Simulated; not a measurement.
# LiCaF3, mode at Γ of 68.8i cm⁻¹, pattern of space group no. 160: energy from the parent against largest atomic shift, fitted and tested on a withheld row

System: LiCaF3, mode at Γ of 68.8i cm⁻¹, pattern of space group no. 160, 1 Li, 1 Ca and 3 F in the cell. Cell as run: a = 3.720, b = 3.720, c = 3.720 Å, angles 90.0, 90.0, 90.0°, 5 atoms. From the study “LiCaF3 (Pm-3m): a soft mode frozen in”.

Method: DFT PBE+D3(BJ), scalar-relativistic, plane waves, PAW. Settings shared by all rows: cutoff 420 eV. How so shallow a well moves with the k mesh was not tested. Of the 3 patterns followed to their end from this parent, this one ends 2.17 meV/atom above the lowest, P4mm. Another end point lies within 1 meV/atom; how such a difference moves with mesh and cutoff was not tested. Each path keeps the symmetry of its pattern, so a lower phase may lie along a pattern not tried.

The table, with one value held back:

```csv
largest atomic shift (Å),energy from the parent (meV/atom)
0,0.00
0.04,-0.18
0.08,-0.59
0.14,?
0.22,3.91
0.32,31.93
```

Fit the rows given and predict the energy from the parent at largest atomic shift = 0.14 Å.

**Law.** Measured from the parent, where it is zero, the energy is expanded in even powers of the amplitude, as for a mode whose two signs are alike. In symbols, E = c2 u² + c4 u⁴ + c6 u⁶, with energy from the parent in meV/atom.

**Fit.** Least squares on 4 rows gives c2 = -118.105, c4 = 4029.41 and c6 = 1650.83.

```csv
largest atomic shift (Å),computed,fit,computed − fit
0.04,-0.18,-0.179,-0.001
0.08,-0.59,-0.590,0.000
0.22,3.91,3.910,0.000
0.32,31.93,31.930,0.000
```

The quadratic term is negative, so the parent is unstable along this mode; the fit's minimum lies at u = 0.121 Å, 0.86 meV/atom down.

**Prediction.** At largest atomic shift = 0.14 Å the law predicts -0.754 meV/atom. The computed value is -0.75 meV/atom, within one unit of its last digit of the prediction. The row lies between fitted rows, so this is an interpolation.

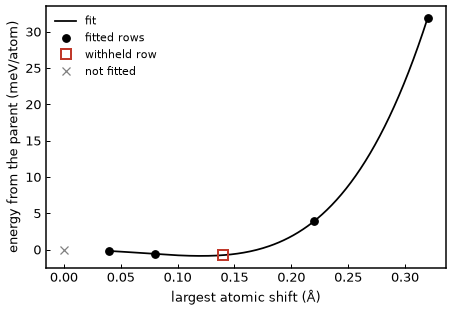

The rows, the fitted law and the withheld row.

Measured cost of this study's runs, whether or not they are used above (PBE+D3(BJ), LiCaF3, 5 atoms, cutoff 420 eV):

| run | k-mesh | hardware | runs | wall time |
| --- | --- | --- | --- | --- |
| SCF | 6×6×6 | 4 threads of Arm Neoverse N1, shared host | 1 | 1.3 s |
| cell relaxation | 6×6×6 | 4 threads of Arm Neoverse N1, shared host | 2 | 8.2 to 41 s each |
| cell relaxation | 8×8×8 | 4 threads of Arm Neoverse N1, shared host | 2 | 7.8 s to 4 min each |
| DFPT phonons and Raman tensors | 8×8×8 | 4 threads of Arm Neoverse N1, shared host | 1 | 4.3 min |
| SCF | 8×8×8 | 4 threads of Arm Neoverse N1, shared host | 11 | 1.9 to 11 s each |
| SCF | 8×8×8 | 4 threads of Arm Neoverse N1, overloaded host | 1 | 11 s |
| DFPT phonons and Raman tensors | 6×6×6 | 4 threads of Arm Neoverse N1, shared host | 1 | 4.9 min |

[Logs are printed without paths, hosts, clocks, repeated set-up lines and the standing remarks that a program may print on its own settings, such as how far it seeks lower states.]

[Hosts, paths, dates, database ids (printed as entryN), source tags and the programs' standing remarks are cut or masked in the printed files.]
